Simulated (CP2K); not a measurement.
# A workflow on PF3 (phosphorus trifluoride)

Aim: a structure relaxation (PM3), then the harmonic vibrations of PF3 (phosphorus trifluoride). 

The calculation is run with CP2K 2026.2.

**Measured values to compare with.**

From NIST CCCBDB, for the gas: dipole moment 1.03 D.

NIST-JANAF tables quotes, for the gas at 298.15 K: heat of formation -229.1 kcal/mol.

How close the calculation comes is told below.

## 1. Starting point

PF3: 4 atoms, total charge 0, spin state singlet. As SMILES, `FP(F)F`. Geometry: relaxed at PBE0-D4/def2-TZVP. The run starts from this shape.

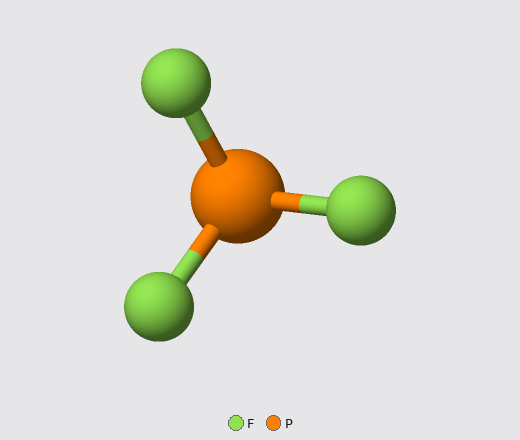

The structure, seen from a chosen angle (fluorine green, phosphorus orange).

## 2. A structure relaxation at PM3 (run 1)

File molecule.xyz:

```xyz
4

F      0.834400    -0.663200     0.874500
P     -0.297500     0.314600     0.392300
F     -1.061900    -0.696500    -0.536900
F      0.525000     1.045200    -0.730000
```

File gas.inp:

```
&GLOBAL
  PROJECT_NAME gas
  RUN_TYPE GEO_OPT
  PRINT_LEVEL LOW
&END GLOBAL

&FORCE_EVAL
  METHOD Quickstep
  &DFT
    CHARGE 0
    MULTIPLICITY 1
    # Quickstep
    &QS
      METHOD PM3
      EPS_DEFAULT 1.0E-10
      &SE
        &COULOMB
          CUTOFF [angstrom] 50
          RC_RANGE [angstrom] 0
        &END COULOMB
        &EXCHANGE
          CUTOFF [angstrom] 50
          RC_RANGE [angstrom] 0
        &END EXCHANGE
      &END SE
    &END QS
    # no periodic images
    &POISSON
      PERIODIC NONE
      POISSON_SOLVER ANALYTIC
    &END POISSON
    # self-consistent field
    &SCF
      SCF_GUESS ATOMIC
      EPS_SCF 1.0E-07
      MAX_SCF 100
      ADDED_MOS 2
      &DIAGONALIZATION
        ALGORITHM STANDARD
      &END DIAGONALIZATION
      &MIXING
        METHOD DIRECT_P_MIXING
        ALPHA 0.4
      &END MIXING
    &END SCF
    # extra output
    &PRINT
      &MOMENTS
        PERIODIC F
        REFERENCE COM
        MAX_MOMENT 1
      &END MOMENTS
      &MULLIKEN OFF
      &END MULLIKEN
      &HIRSHFELD OFF
      &END HIRSHFELD
    &END PRINT
  &END DFT
  # structure
  &SUBSYS
    # box in angstrom
    &CELL
      ABC [angstrom] 17.9 17.7 17.6
      PERIODIC NONE
    &END CELL
    &TOPOLOGY
      COORD_FILE_NAME molecule.xyz
      COORD_FILE_FORMAT XYZ
      &CENTER_COORDINATES
      &END CENTER_COORDINATES
    &END TOPOLOGY
  &END SUBSYS
&END FORCE_EVAL

&MOTION
  &GEO_OPT
    OPTIMIZER LBFGS
    MAX_ITER 100
    MAX_FORCE 1.0E-04
    RMS_FORCE 6.7E-05
  &END GEO_OPT
  &PRINT
    &TRAJECTORY
      &EACH
        GEO_OPT 1
      &END EACH
    &END TRAJECTORY
    &FORCES ON
      &EACH
        GEO_OPT 1
      &END EACH
    &END FORCES
    &RESTART OFF
    &END RESTART
    &RESTART_HISTORY OFF
    &END RESTART_HISTORY
  &END PRINT
&END MOTION
```

The run is started by

```
OMP_NUM_THREADS=1 cp2k.psmp -i gas.inp > gas.out 2>&1
```

Log:

```text
CP2K| version string:                                       CP2K version 2026.2
[...]
 GLOBAL| Method name                                                        CP2K
[...]
 GLOBAL| Run type                                                        GEO_OPT
[...]
                             - Atoms:                                          4
[...]
                             - Spherical basis functions:                     16
[...]
 Number of electrons:                                                         26
[...]
     1 P_Mix/Diag. 0.40E+00    0.0     0.87686826       -50.5877189577 -5.06E+01
[...]
  *** SCF run converged in    14 steps ***
[...]
 ENERGY| Total FORCE_EVAL ( QS ) energy [hartree]            -53.182097382550793
[...]
 OPT| Step number                                                              1
[...]
 OPT| Total energy [hartree]                                      -53.1823338360
[...]
 OPT| Step number                                                              4
[...]
 OPT| Total energy [hartree]                                      -53.1826517689
[...]
 OPT| Step number                                                              5
[...]
 OPT| Total energy [hartree]                                      -53.1826521359
[...]
 ***                    GEOMETRY OPTIMIZATION COMPLETED                      ***
[...]
     8 DIIS/Diag.  0.43E-07    0.0     0.00000003       -53.1826521359 -1.92E-13
  *** SCF run converged in     8 steps ***
  Core-core repulsion energy [eV]:                           1480.33627686954651
  Core Hamiltonian energy [eV]:                             -2531.78784353246010
  Two-electron integral energy [eV]:                         -791.44399023558390
  Electronic energy [eV]:                                   -2927.50983865025182
  Total energy [eV]:                                        -1447.17356178070531
  Atomic reference energy [eV]:                              1436.24514969027609
  Heat of formation [kcal/mol]:                              -252.01518970516426
[...]
 SE_DIPOLE| Moment [Debye]          1.14750841      -1.21311061      -1.51292717
 SE_DIPOLE| Derivative [a.u.]       0.00000000       0.00000000       0.00000000
 ENERGY| Total FORCE_EVAL ( QS ) energy [hartree]            -53.182652135937737
[...]
```

Wall time 1 s (1 thread of Intel Xeon 6975P-C (Granite Rapids), shared host); peak memory 0.18 GiB.

Steps, from the record of the run:

```csv
step,energy from the first frame kept (eV),largest force (eV/Å)
1,0.0000,0.5881
2,-0.0048,0.2645
3,-0.0082,0.0654
4,-0.0087,0.0169
5,-0.0087,0.0009
6,-0.0087,0.0009
```

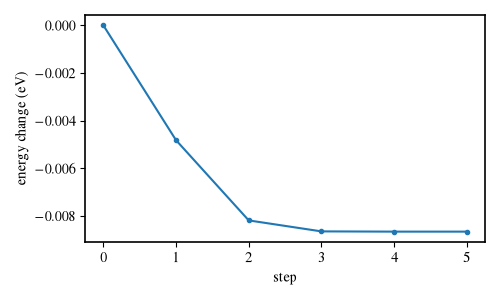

Energy along the run.

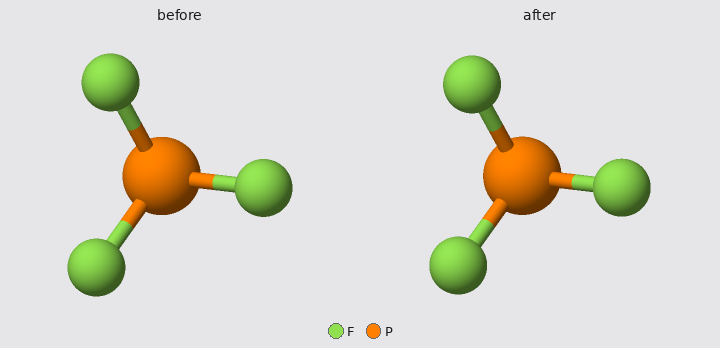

Before and after, at one scale.

After the run. Bond lengths: F1–P2 1.558 Å, P2–F3 1.558 Å, P2–F4 1.558 Å. Angles: F1–P2–F3 95.9°, F1–P2–F4 95.9°, F3–P2–F4 95.9°.

## 3. Vibrational wavenumbers at PM3 (run 2)

File molecule.xyz:

```xyz
4

F      9.885328     8.021281     9.576711
P      8.757277     8.999702     9.131833
F      8.029819     7.988735     8.195670
F      9.582576     9.692983     8.006686
```

File mol.inp:

```
&GLOBAL
  PROJECT mol
  RUN_TYPE VIBRATIONAL_ANALYSIS
  PRINT_LEVEL LOW
&END GLOBAL

&VIBRATIONAL_ANALYSIS
  DX 0.01
  INTENSITIES T
  NPROC_REP 1
  # extra output
  &PRINT
    &PROGRAM_RUN_INFO ON
    &END PROGRAM_RUN_INFO
  &END PRINT
&END VIBRATIONAL_ANALYSIS

&FORCE_EVAL
  METHOD QS
  &DFT
    CHARGE 0
    MULTIPLICITY 1
    # Quickstep
    &QS
      METHOD PM3
      EPS_DEFAULT 1.0E-10
      &SE
        &COULOMB
          CUTOFF [angstrom] 50
          RC_RANGE [angstrom] 0
        &END COULOMB
        &EXCHANGE
          CUTOFF [angstrom] 50
          RC_RANGE [angstrom] 0
        &END EXCHANGE
      &END SE
    &END QS
    # cluster boundary conditions
    &POISSON
      PERIODIC NONE
      POISSON_SOLVER ANALYTIC
    &END POISSON
    # self-consistent field
    &SCF
      SCF_GUESS ATOMIC
      EPS_SCF 1.0E-08
      MAX_SCF 100
      ADDED_MOS 2
      &DIAGONALIZATION
        ALGORITHM STANDARD
      &END DIAGONALIZATION
      &MIXING
        METHOD DIRECT_P_MIXING
        ALPHA 0.4
      &END MIXING
    &END SCF
    # extra output
    &PRINT
      &MOMENTS
        PERIODIC F
        REFERENCE COM
        MAX_MOMENT 1
      &END MOMENTS
      &MULLIKEN OFF
      &END MULLIKEN
      &HIRSHFELD OFF
      &END HIRSHFELD
    &END PRINT
  &END DFT
  &SUBSYS
    &CELL
      ABC [angstrom] 17.9 17.7 17.6
      PERIODIC NONE
    &END CELL
    &TOPOLOGY
      COORD_FILE_NAME molecule.xyz
      COORD_FILE_FORMAT XYZ
      &CENTER_COORDINATES
      &END CENTER_COORDINATES
    &END TOPOLOGY
  &END SUBSYS
&END FORCE_EVAL
```

The run is started by

```
OMP_NUM_THREADS=1 cp2k.psmp -i mol.inp > mol.out 2>&1
```

Log:

```text
CP2K| version string:                                       CP2K version 2026.2
[...]
 GLOBAL| Method name                                                        CP2K
[...]
 GLOBAL| Run type                                           VIBRATIONAL_ANALYSIS
[...]
                             - Atoms:                                          4
[...]
                             - Spherical basis functions:                     16
[...]
  Dipole moment [Debye]
    X=   -0.00363226 Y=   -0.00512329 Z=    0.00964932     Total=     0.01151307
 VIB|
[...]
 VIB|Frequency (cm^-1)  2.5089129115E+02    2.5089905684E+02    3.3416941238E+02
 VIB|IR int (KM/Mole)   7.5572129885E+00    7.5577226697E+00    3.8688356722E+01
[...]
 VIB|Frequency (cm^-1)  7.5794532941E+02    7.5797776684E+02    7.8868016066E+02
 VIB|IR int (KM/Mole)   1.7711214594E+02    1.7711513878E+02    9.2548068423E+01
[...]
```

Wall time 1.4 s (1 thread of Intel Xeon 6975P-C (Granite Rapids), shared host); peak memory 0.19 GiB.

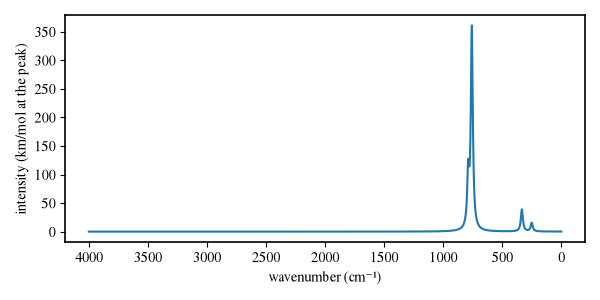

Harmonic infrared spectrum, unscaled, lines broadened by 10 cm⁻¹.

## 4. Outcome

```
                               quantity            value
    run 1, PM3: total energy at the end     -53.18265 Eh
              run 1, PM3: dipole moment           2.25 D
          run 1, PM3: heat of formation  -252.0 kcal/mol
 run 2, PM3: lowest harmonic wavenumber         251 cm⁻¹
run 2, PM3: highest harmonic wavenumber         789 cm⁻¹
          run 2, PM3: zero-point energy      18.8 kJ/mol
```

What this shows: The optimisation (run 1, PM3) took 5 steps. Experiment gives 1.03 D for the dipole moment (NIST CCCBDB), so the computed value is 1.22 D (119 %) too high. The measured heat of formation at 298 K is -229.1 kcal/mol (NIST-JANAF tables); the method is off by -22.9 kcal/mol. All 6 modes (run 2, PM3) are real, so the shape is a minimum at this level.
